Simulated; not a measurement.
**Single-point calculation, with input and output: VSe₂ (part 1 of 3)**

VSe₂ (P-3m1, 6 atoms in the cell), computed with DFT PBE+U+D3(BJ), scalar-relativistic, plane waves, PAW, Ueff = 3.25 eV on V d, spin-polarised.

The structure derives from an entry of the Crystallography Open Database. Figures and captions count atoms from 1; the log counts them from 0 in places.

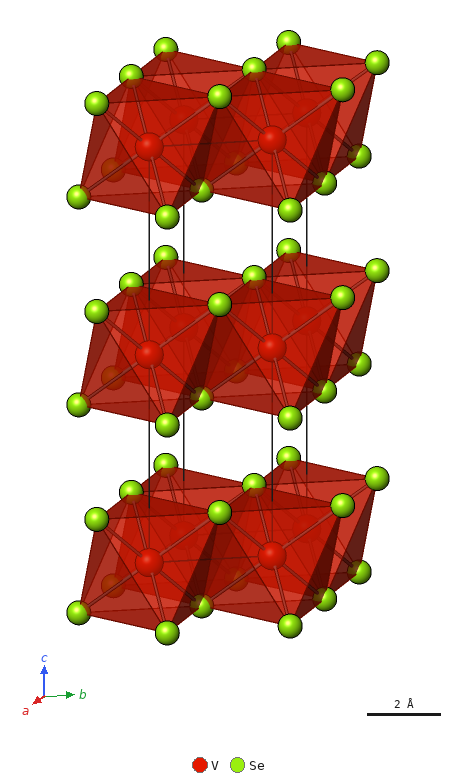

**Figure 1.** The structure as given in the input (polyhedral view of the cell of the calculation, seen slightly off an axis; polyhedra are completed across the faces of the cell).

### Input file
```yaml
crystal:
  lattice:
    - [3.4887975515, 0.0, 0.0]
    - [-1.7443987757, 3.0213873082, 0.0]
    - [0.0, 0.0, 11.7324831091]
  atoms:
    - { symbol: V, position: [0.0, 0.0, 0.0], spin: 1.0 }
    - { symbol: Se, position: [0.3333333333, 0.6666666667, 0.1311759598] }
    - { symbol: Se, position: [0.6666666667, 0.3333333333, 0.3688240402] }
    - { symbol: V, position: [0.0, 0.0, 0.5], spin: -1.0 }
    - { symbol: Se, position: [0.3333333333, 0.6666666667, 0.6311759598] }
    - { symbol: Se, position: [0.6666666667, 0.3333333333, 0.8688240402] }
basis:
  ecutwfc: 420
  ecutrho_ratio: 4
kpoints:
  mp_grid: { grid: [5, 5, 2] }
hamiltonian:
  xc: pbe
  hubbard: { sites: [{ species: V, l: d, u_eff: 3.25 }] }
  dispersion: d3bj
scf:
  occupations: { method: gaussian, width: 0.05 }
output:
  forces: true
  stress: true
  eigenvalues: true
  populations: true
  hubbard: { sites: [{ species: V, l: d }] }
magnetization:
  spin_polarized: true
```

Command:
```bash
dft run input.yaml --threads 4 --pin off --max-ram 10240MiB --backend cpu --events-out ev --progress --plain --runs-dir out
```

### The program's output
```
V: projections on atomic orbitals take those of the free atom [Ne] 3s2 3p6 3d3 4s2, of charge +0.00 (hamiltonian.pseudopotentials.projection_atoms); the dataset's partial waves leave at most 5.8e-7 of an orbital's norm unspanned inside its sphere
Se: projections on atomic orbitals take those of the free atom [Ar] 3d10 4s2 4p4, of charge +0.00 (hamiltonian.pseudopotentials.projection_atoms); the dataset's partial waves leave at most 2.3e-6 of an orbital's norm unspanned inside its sphere
Engine: dft, x86_64-unknown-linux-gnu
Pseudopotentials: kind: paw
Pseudopotential: V, paw, valence charge 13, recommended cutoff 420 eV (normal), V.paw
Pseudopotential: Se, paw, valence charge 16, recommended cutoff 420 eV (normal), Se.paw
Functional definition: PBE
  parameter kappa = 0.804
  parameter beta = 0.06672455060314922
  exchange = pbe_x(kappa = kappa, mu = beta*pi^2/3)
  correlation = pbe_c(beta = beta)
Crystal: 6 atoms, lattice volume = 123.672 Å³
Basis set: ecut = 420 eV, 2397 PW (Γ), exchange–correlation on 48×48×160 points (8 copies of the dense FFT grid, shifted against one another)
Bands: 56, of which v1, the nominal top of the filled ones, is band 45 counted from 1 (44 counted from 0)
Symmetry: 12 space group operations
Space group: P-3m1 (ITA 164), of the structure as read, at distance tolerance 5.0e-5 Å
Magnetic group: BNS 164.90 (UNI 1320), of the structure as read, at distance tolerance 5.0e-5 Å
k-points: 10 of 50
Non-local potential: V, projectors of the file, l = 0: 3, l = 1: 2, l = 2: 3, l = 3: 1
Non-local potential: Se, projectors of the file, l = 0: 2, l = 1: 2, l = 2: 3, l = 3: 1
PAW form: soft (Blöchl's): semilocal exchange-correlation on the pseudo side does not see the compensation charge
PAW one-centre angular grid: V, 590 points (default); XC on 64 Gauss nodes
PAW one-centre angular grid: Se, 590 points (default); XC on 64 Gauss nodes
Initial density: superposition of atomic densities (chi_scale 0.1, normalization cell, long waves kept (reshape's long-wave potential 0.05 eV rms))
Starting moments: Σ|m| = 2 μB on 2 of 6 sites
Starting magnetic order: antiferromagnet; a translation exchanges its spin sublattices: spin-degenerate at every k-point
Initial wavefunctions: pseudopotential atomic-orbital guess
Functional: x = pbe(κ = 0.804, μ = 0.2195149727645171), c = pbe(β = 0.06672455060314922)
```

A run of the PBE+U+D3(BJ) single point behind this (6 atoms in its input) took 29 s of wall time on 4 threads of Intel Xeon Platinum 8259CL (Skylake/Cascade Lake), with a peak memory of 1.1 GiB. The host was shared, so the time is rough. The program was a development build.
